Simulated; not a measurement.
# Geometry relaxation, with input and output: TaAl₂₇Cl₅ (part 1 of 4)

TaAl₂₇Cl₅ (slab, 33 atoms in the cell), computed with DFT PBE+D3(BJ), scalar-relativistic, plane waves, PAW, no spin polarisation.

The structure derives from an entry of the Crystallography Open Database. The input holds or restrains some coordinates. Forces given for the steps count only the free coordinates. It belongs to a series of runs on one base structure; here: 1 TaCl5 a cell, tilted, over a bridge Al-Al site.

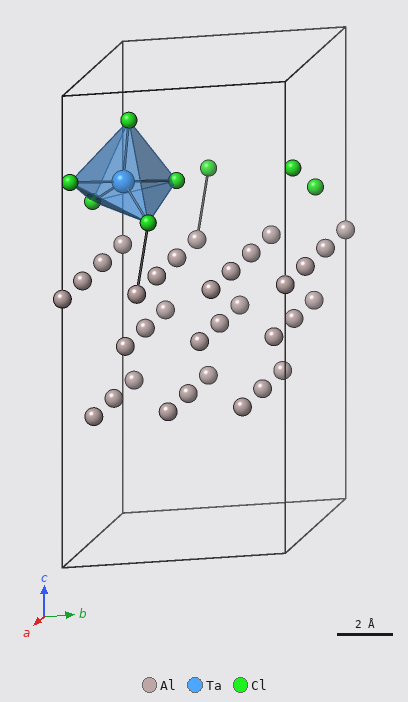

Fig. 1: The input geometry (polyhedral view of the cell of the calculation, with the vacuum cut short, seen slightly off an axis; polyhedra are completed across the faces of the cell). An atom can appear more than once, as a periodic image.

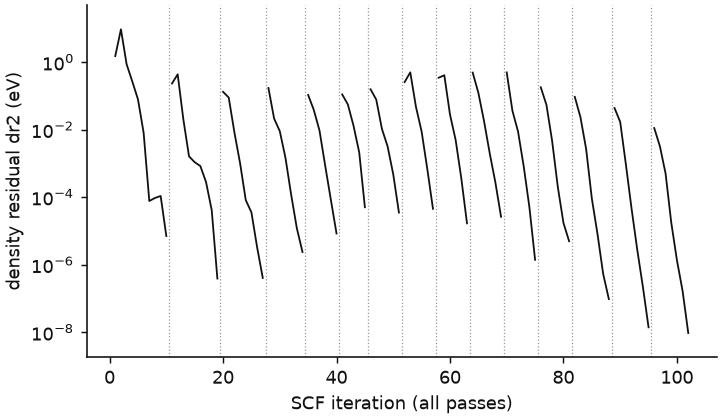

Fig. 2: Convergence of the self-consistent field: density residual dr2 against the SCF iteration. The dotted lines part the SCF passes of the relaxation: geometry steps, rejected trials and re-solves on a re-selected basis. The 15 passes take 5 to 10 iterations each, 102 in all.

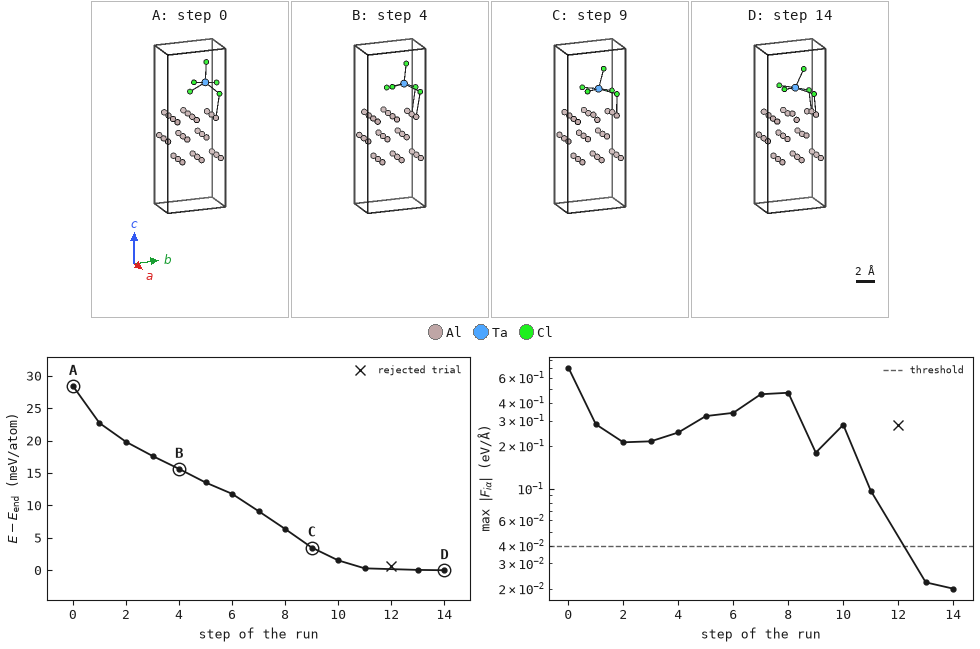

Fig. 3: Frames of the restrained relaxation (ball-and-stick view of the cell of the calculation, with the vacuum cut short (origin shifted), seen slightly off an axis) above the curves, on which the letters mark them (the first geometry is step 0 here and step 1 in the log).

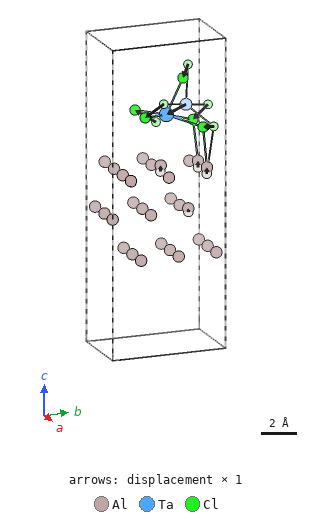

Fig. 4: Start (faint) and end (solid) with the displacements as black arrows, at true length (ball-and-stick view of the cell of the calculation, with the vacuum cut short (origin shifted), seen slightly off an axis). Cl29 moves most: 1.39 Å. By element the largest moves are Cl 1.39 Å, Ta 1.29 Å, Al 0.37 Å. The cell stays as it was. Among the contacts that change: Al19–Cl32 3.642 → 2.392 Å, Al22–Cl31 2.747 → 2.387 Å, Ta28–Cl31 2.290 → 2.539 Å, Ta28–Cl32 2.290 → 2.534 Å. New bonds form: Al19–Cl32 (3.64 → 2.39 Å). Among the angles that change: Cl29–Ta28–Cl31 120.0° → 167.9°, Cl30–Ta28–Cl31 120.0° → 83.5°, Cl29–Ta28–Cl30 120.0° → 104.5°. The energy falls by 28.4 meV per atom in 14 geometry steps. The largest force component goes from 0.71 to 0.02 eV/Å. The line search rejected the trial step at point 12 (counted from 0) and went back. (Atoms are counted from 1 in the order of the input.)

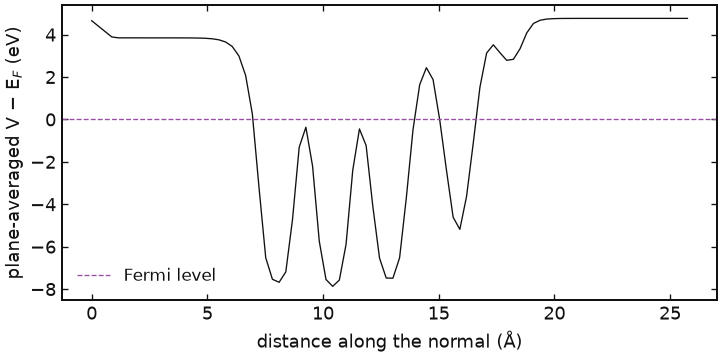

Fig. 5: Plane average of the electrostatic potential energy of an electron across the cell, from the Fermi level. The vacuum level lies 4.76 eV above the Fermi level on the upper side and 3.84 eV on the lower.

These pictures come from the run below.

Input file:
```yaml
crystal:
  lattice:
    - [8.4486369609, 0.0, 0.0]
    - [-4.2243184805, 7.3167342355, 0.0]
    - [0.0, 0.0, 26.0380554614]
  atoms:
    - { symbol: Al, position: [0.2222222222, 0.1111111111, 0.3072426054] }
    - { symbol: Al, position: [0.2222222222, 0.4444444444, 0.3072426054] }
    - { symbol: Al, position: [0.2222222222, 0.7777777778, 0.3072426054] }
    - { symbol: Al, position: [0.5555555556, 0.1111111111, 0.3072426054] }
    - { symbol: Al, position: [0.5555555556, 0.4444444444, 0.3072426054] }
    - { symbol: Al, position: [0.5555555556, 0.7777777778, 0.3072426054] }
    - { symbol: Al, position: [0.8888888889, 0.1111111111, 0.3072426054] }
    - { symbol: Al, position: [0.8888888889, 0.4444444444, 0.3072426054] }
    - { symbol: Al, position: [0.8888888889, 0.7777777778, 0.3072426054] }
    - { symbol: Al, position: [0.4444444444, 0.2222222222, 0.3980385395] }
    - { symbol: Al, position: [0.4444444444, 0.5555555556, 0.3980385395] }
    - { symbol: Al, position: [0.4444444444, 0.8888888889, 0.3980385395] }
    - { symbol: Al, position: [0.7777777778, 0.2222222222, 0.3980385395] }
    - { symbol: Al, position: [0.7777777778, 0.5555555556, 0.3980385395] }
    - { symbol: Al, position: [0.7777777778, 0.8888888889, 0.3980385395] }
    - { symbol: Al, position: [0.1111111111, 0.2222222222, 0.3980385395] }
    - { symbol: Al, position: [0.1111111111, 0.5555555556, 0.3980385395] }
    - { symbol: Al, position: [0.1111111111, 0.8888888889, 0.3980385395] }
    - { symbol: Al, position: [0.6666666667, 0.3333333333, 0.4889369522] }
    - { symbol: Al, position: [0.6666666667, 0.6666666667, 0.4889369522] }
    - { symbol: Al, position: [0.6666666667, 0.0, 0.4889369522] }
    - { symbol: Al, position: [0.0, 0.3333333333, 0.4889369522] }
    - { symbol: Al, position: [0.0, 0.6666666667, 0.4889369522] }
    - { symbol: Al, position: [0.0, 0.0, 0.4889369522] }
    - { symbol: Al, position: [0.3333333333, 0.3333333333, 0.4889369522] }
    - { symbol: Al, position: [0.3333333333, 0.6666666667, 0.4889369522] }
    - { symbol: Al, position: [0.3333333333, 0.0, 0.4889369522] }
    - { symbol: Ta, position: [0.7534274845, 0.2061491373, 0.6358065987] }
    - { symbol: Cl, position: [0.5, 0.0, 0.5910951185] }
    - { symbol: Cl, position: [0.7395587926, 0.2277159712, 0.7231787146] }
    - { symbol: Cl, position: [1.0207126905, 0.3907506581, 0.5931459629] }
    - { symbol: Cl, position: [0.6675133861, 0.4220211406, 0.6258442572] }
    - { symbol: Cl, position: [0.8393407055, -0.0097065831, 0.6457689401] }
basis:
  ecutwfc: 420
kpoints:
  mp_grid: { grid: [3, 3, 1] }
hamiltonian:
  xc: pbe
  dispersion: d3bj
scf:
  occupations: { method: gaussian, width: 0.1 }
output:
  forces: true
  eigenvalues: true
relax:
  adjacent_minimum: "off"
  f_tol: 0.04
  max_steps: 100
  constraints: [{ sites: [0, 1, 2, 3, 4, 5, 6, 7, 8] }]
efield:
  axis: 3
  dipole_correction: true
  ramp_width: 0.04
```

Launched with:
```bash
dft run input.yaml --threads 4 --pin off --max-ram 10240MiB --backend cpu --events-out ev --progress --plain --runs-dir out
```

Output:
```
Engine: dft, x86_64-unknown-linux-gnu
Pseudopotentials: kind: paw
Pseudopotential: Al, paw, valence charge 3, recommended cutoff 420 eV (normal), Al.paw
Pseudopotential: Ta, paw, valence charge 13, recommended cutoff 420 eV (normal), Ta.paw
Pseudopotential: Cl, paw, valence charge 7, recommended cutoff 420 eV (normal), Cl.paw
Functional definition: PBE
  parameter kappa = 0.804
  parameter beta = 0.06672455060314922
  exchange = pbe_x(kappa = kappa, mu = beta*pi^2/3)
  correlation = pbe_c(beta = beta)
Crystal: 33 atoms, lattice volume = 1609.580 Å³
Basis set: ecut = 420 eV, 31449 PW (Γ), exchange–correlation on 120×120×360 points (8 copies of the dense FFT grid, shifted against one another)
Bands: 98, of which v1, the nominal top of the filled ones, is band 65 counted from 1 (64 counted from 0)
Symmetry: 1 space group operations
Space group: P1 (ITA 1), of the structure as read, at distance tolerance 1.2e-4 Å
k-points: 5 of 9 (time reversal used)
Non-local potential: Al, projectors of the file, l = 0: 2, l = 1: 2, l = 2: 1
Non-local potential: Ta, projectors of the file, l = 0: 3, l = 1: 2, l = 2: 2, l = 3: 1
Non-local potential: Cl, projectors of the file, l = 0: 2, l = 1: 2, l = 2: 2
PAW form: soft (Blöchl's): semilocal exchange-correlation on the pseudo side does not see the compensation charge
PAW one-centre angular grid: Al, 110 points (default); XC on 64 Gauss nodes
PAW one-centre angular grid: Ta, 590 points (default); XC on 64 Gauss nodes
PAW one-centre angular grid: Cl, 110 points (default); XC on 64 Gauss nodes
Initial density: superposition of atomic densities (neutral atoms: chi_scale 0, normalization atom), corrected by the library's trained network
Initial wavefunctions: pseudopotential atomic-orbital guess
Functional: x = pbe(κ = 0.804, μ = 0.2195149727645171), c = pbe(β = 0.06672455060314922)
SCF iter   1: F=—  HF=-29851.086907 eV  |F-HF|=—  |Δ(HF+E_count)|=         —  Δρ=2.50e-3  dr2=1.50e0  ethr=1.77e-3  p=-0.308 e·Å  D=-3.47e-2 V/Å  ΔV_dip=0.90 eV  dr2_dipole=5.38e-1  V_vac-E_F(+/−)=4.70/3.80 eV  ⟨swp⟩=10.2  Hψ=2913  notcnv=0  defer=6
efield: sawtooth ramp at fractional position 0.9952 (placed from the atoms, in the widest stretch of the axis that holds none; the zero of the levels goes with the place), width 0.0400; the density the first Hamiltonian is built on has a dipole p = -0.308 e·Å; the dipole correction subtracts the counter field D = -3.47e-2 V/Å, which shifts the + side's vacuum level by +0.90 eV against the − side's; the planar-averaged density in the ramp window peaks in size at 1.1e-5 e/Å³
preconditioner: auto → LDOS  [metal: Δε(μ)=0.084 eV  Ē_g=6.360 eV  σ=0.100 eV  W_gap=0.43  n_scr=176 (ndim 8)  ℏωp=9.8 eV  f_vac=0.529  D(μ)=24.67/eV (n_scr^D=120)  β→1.0]
SCF iter   2: F=—  HF=-29851.097828 eV  |F-HF|=—  |Δ(HF+E_count)|=   1.09e-2  Δρ=8.50e-3  dr2=9.33e0  ethr=1.16e-3  p=-0.199 e·Å  D=-2.24e-2 V/Å  ΔV_dip=0.58 eV  dr2_dipole=2.98e0  V_vac-E_F(+/−)=4.50/3.92 eV  ⟨swp⟩=2.0  Hψ=580  notcnv=0  defer=43  recentre
SCF iter   3: F=—  HF=-29851.039117 eV  |F-HF|=—  |Δ(HF+E_count)|=   5.87e-2  Δρ=1.81e-3  dr2=8.62e-1  ethr=1.16e-3  p=-0.294 e·Å  D=-3.30e-2 V/Å  ΔV_dip=0.86 eV  dr2_dipole=3.19e-1  V_vac-E_F(+/−)=4.67/3.81 eV  ⟨swp⟩=2.0  Hψ=514  notcnv=0  defer=38
SCF iter   4: F=—  HF=-29850.992067 eV  |F-HF|=—  |Δ(HF+E_count)|=   4.70e-2  Δρ=1.33e-3  dr2=2.66e-1  ethr=6.69e-4  p=-0.231 e·Å  D=-2.60e-2 V/Å  ΔV_dip=0.68 eV  dr2_dipole=7.65e-2  V_vac-E_F(+/−)=4.47/3.79 eV  ⟨swp⟩=1.0  Hψ=531  notcnv=0  defer=31
SCF iter   5: F=—  HF=-29850.980499 eV  |F-HF|=—  |Δ(HF+E_count)|=   1.16e-2  Δρ=6.79e-4  dr2=7.88e-2  ethr=2.06e-4  p=-0.242 e·Å  D=-2.72e-2 V/Å  ΔV_dip=0.71 eV  dr2_dipole=3.04e-2  V_vac-E_F(+/−)=4.50/3.79 eV  ⟨swp⟩=1.0  Hψ=419  notcnv=0  defer=32
SCF iter   6: F=—  HF=-29850.977733 eV  |F-HF|=—  |Δ(HF+E_count)|=   2.77e-3  Δρ=2.60e-4  dr2=8.04e-3  ethr=6.11e-5  p=-0.232 e·Å  D=-2.60e-2 V/Å  ΔV_dip=0.68 eV  dr2_dipole=3.03e-3  V_vac-E_F(+/−)=4.47/3.79 eV  ⟨swp⟩=1.0  Hψ=385  notcnv=0  defer=32
SCF iter   7: F=—  HF=-29850.977190 eV  |F-HF|=—  |Δ(HF+E_count)|=   5.42e-4  Δρ=5.14e-5  dr2=7.66e-5  ethr=6.23e-6  p=-0.224 e·Å  D=-2.52e-2 V/Å  ΔV_dip=0.66 eV  dr2_dipole=1.43e-6  V_vac-E_F(+/−)=4.45/3.79 eV  ⟨swp⟩=1.4  Hψ=512  notcnv=0  defer=32
SCF iter   8: F=—  HF=-29850.977196 eV  |F-HF|=—  |Δ(HF+E_count)|=   5.67e-6  Δρ=3.24e-5  dr2=9.42e-5  ethr=3.10e-8  p=-0.225 e·Å  D=-2.53e-2 V/Å  ΔV_dip=0.66 eV  dr2_dipole=3.64e-5  V_vac-E_F(+/−)=4.45/3.79 eV  ⟨swp⟩=29.6  Hψ=3478  notcnv=0
SCF iter   9: F=—  HF=-29850.977201 eV  |F-HF|=—  |Δ(HF+E_count)|=   5.18e-6  Δρ=2.67e-5  dr2=1.08e-4  ethr=5.94e-8  p=-0.225 e·Å  D=-2.53e-2 V/Å  ΔV_dip=0.66 eV  dr2_dipole=4.19e-5  V_vac-E_F(+/−)=4.45/3.79 eV  ⟨swp⟩=1.0  Hψ=385  notcnv=0
SCF iter  10: F=-29850.977190 eV  HF=-29850.977199 eV  |F-HF|=8.20e-6  |Δ(HF+E_count)|=   2.76e-6  Δρ=9.03e-6  dr2=7.03e-6  ethr=3.10e-8  p=-0.224 e·Å  D=-2.52e-2 V/Å  ΔV_dip=0.66 eV  dr2_dipole=2.05e-6  V_vac-E_F(+/−)=4.45/3.79 eV  ⟨swp⟩=12.6  Hψ=1933  notcnv=0
SCF 1 converged in 10 iterations: F = -29850.977190 eV  dr2 = 7.03e-6
  greatest PAW one-centre occupation: 0.999 electrons in one spin orbital (limit 2), on the Ta atom at site 27 (counted from 0), in its partial waves of l = 0
relax step   1: F+E_penalty+E_count = -29850.97719038 eV  Δ(F+E_penalty+E_count) = +0.000e0 eV  max|allowed force component| = 7.053e-1 eV/Å  Δτ_max = 0.0000 Å  (10 SCF iters, dr2 threshold 4.00e-5 eV, accepted)
Initial density: handed on by an earlier stage of this run
Initial wavefunctions: those handed on with the density
iter 1 solved again at ethr=2.48e-4 eV; its pass at ethr=3.10e-3 eV (dr2=3.19e-1 eV) is discarded
SCF iter   1: F=—  HF=-29851.213158 eV  |F-HF|=—  |Δ(HF+E_count)|=         —  Δρ=2.51e-3  dr2=2.31e-1  ethr=2.48e-4  p=-0.224 e·Å  D=-2.52e-2 V/Å  ΔV_dip=0.66 eV  dr2_dipole=4.76e-4  V_vac-E_F(+/−)=4.44/3.79 eV  ⟨swp⟩=1.4  Hψ=1593  notcnv=0  defer=98
efield: sawtooth ramp at fractional position 0.9952 (handed on by an earlier solve), width 0.0400; the density the first Hamiltonian is built on has a dipole p = -0.224 e·Å; the dipole correction subtracts the counter field D = -2.52e-2 V/Å, which shifts the + side's vacuum level by +0.66 eV against the − side's; the planar-averaged density in the ramp window peaks in size at 6.6e-7 e/Å³
preconditioner: auto → LDOS  [metal: Δε(μ)=0.036 eV  Ē_g=6.343 eV  σ=0.100 eV  W_gap=0.20  n_scr=176 (ndim 8)  ℏωp=9.8 eV  f_vac=0.526  D(μ)=25.67/eV (n_scr^D=134)  β→1.0]
SCF iter   2: F=—  HF=-29851.181457 eV  |F-HF|=—  |Δ(HF+E_count)|=   3.17e-2  Δρ=2.21e-3  dr2=4.33e-1  ethr=1.79e-4  p=-0.213 e·Å  D=-2.39e-2 V/Å  ΔV_dip=0.62 eV  dr2_dipole=1.28e-1  V_vac-E_F(+/−)=4.42/3.80 eV  ⟨swp⟩=2.0  Hψ=740  notcnv=0  defer=98  recentre
SCF iter   3: F=—  HF=-29851.169835 eV  |F-HF|=—  |Δ(HF+E_count)|=   1.16e-2  Δρ=7.05e-4  dr2=2.01e-2  ethr=1.79e-4  p=-0.219 e·Å  D=-2.46e-2 V/Å  ΔV_dip=0.64 eV  dr2_dipole=1.36e-4  V_vac-E_F(+/−)=4.43/3.79 eV  ⟨swp⟩=2.0  Hψ=534  notcnv=0  defer=98
SCF iter   4: F=—  HF=-29851.165992 eV  |F-HF|=—  |Δ(HF+E_count)|=   3.84e-3  Δρ=2.96e-4  dr2=1.61e-3  ethr=1.56e-5  p=-0.220 e·Å  D=-2.47e-2 V/Å  ΔV_dip=0.64 eV  dr2_dipole=4.24e-5  V_vac-E_F(+/−)=4.43/3.79 eV  ⟨swp⟩=2.0  Hψ=717  notcnv=0  defer=99
SCF iter   5: F=—  HF=-29851.165899 eV  |F-HF|=—  |Δ(HF+E_count)|=   9.23e-5  Δρ=1.53e-4  dr2=1.08e-3  ethr=1.25e-6  p=-0.221 e·Å  D=-2.49e-2 V/Å  ΔV_dip=0.65 eV  dr2_dipole=1.27e-4  V_vac-E_F(+/−)=4.44/3.79 eV  ⟨swp⟩=2.0  Hψ=802  notcnv=0  defer=99
SCF iter   6: F=—  HF=-29851.165907 eV  |F-HF|=—  |Δ(HF+E_count)|=   7.21e-6  Δρ=1.12e-4  dr2=8.29e-4  ethr=8.39e-7  p=-0.224 e·Å  D=-2.52e-2 V/Å  ΔV_dip=0.66 eV  dr2_dipole=1.86e-4  V_vac-E_F(+/−)=4.44/3.79 eV  ⟨swp⟩=2.0  Hψ=532  notcnv=0  defer=99
SCF iter   7: F=—  HF=-29851.165876 eV  |F-HF|=—  |Δ(HF+E_count)|=   3.04e-5  Δρ=5.53e-5  dr2=2.79e-4  ethr=6.43e-7  p=-0.224 e·Å  D=-2.52e-2 V/Å  ΔV_dip=0.66 eV  dr2_dipole=7.88e-5  V_vac-E_F(+/−)=4.45/3.79 eV  ⟨swp⟩=1.0  Hψ=385  notcnv=0  defer=99
SCF iter   8: F=—  HF=-29851.165872 eV  |F-HF|=—  |Δ(HF+E_count)|=   4.18e-6  Δρ=2.12e-5  dr2=4.12e-5  ethr=2.16e-7  p=-0.224 e·Å  D=-2.52e-2 V/Å  ΔV_dip=0.66 eV  dr2_dipole=1.38e-5  V_vac-E_F(+/−)=4.45/3.79 eV  ⟨swp⟩=1.4  Hψ=389  notcnv=0  defer=99
SCF iter   9: F=-29851.165872 eV  HF=-29851.165872 eV  |F-HF|=4.38e-8  |Δ(HF+E_count)|=   9.07e-8  Δρ=2.90e-6  dr2=3.87e-7  ethr=2.41e-8  p=-0.224 e·Å  D=-2.52e-2 V/Å  ΔV_dip=0.66 eV  dr2_dipole=1.27e-7  V_vac-E_F(+/−)=4.44/3.79 eV  ⟨swp⟩=22.6  Hψ=2967  notcnv=0
SCF 2 converged in 9 iterations: F = -29851.165872 eV  dr2 = 3.87e-7
relax step   2: F+E_penalty+E_count = -29851.16587199 eV  Δ(F+E_penalty+E_count) = -1.887e-1 eV  max|allowed force component| = 2.826e-1 eV/Å  Δτ_max = 0.1948 Å  (9 SCF iters, dr2 threshold 3.11e-5 eV, accepted)
[... from here on the SCF iterations and repeated set-up lines of each step are left out, up to the last step ...]
SCF 3 converged in 8 iterations: F = -29851.261539 eV  dr2 = 4.04e-7
relax step   3: F+E_penalty+E_count = -29851.26153868 eV  Δ(F+E_penalty+E_count) = -9.567e-2 eV  max|allowed force component| = 2.113e-1 eV/Å  Δτ_max = 0.1945 Å  (8 SCF iters, dr2 threshold 4.99e-6 eV, accepted)
SCF 4 converged in 7 iterations: F = -29851.333573 eV  dr2 = 2.37e-6
```

Run time: the PBE+D3(BJ) relaxation behind this (33 atoms in its input) needed 4 min (wall time) on 4 threads of Intel Xeon 6975P-C (Granite Rapids), with a peak memory of 3.4 GiB. The host was shared, and the program was a development build.
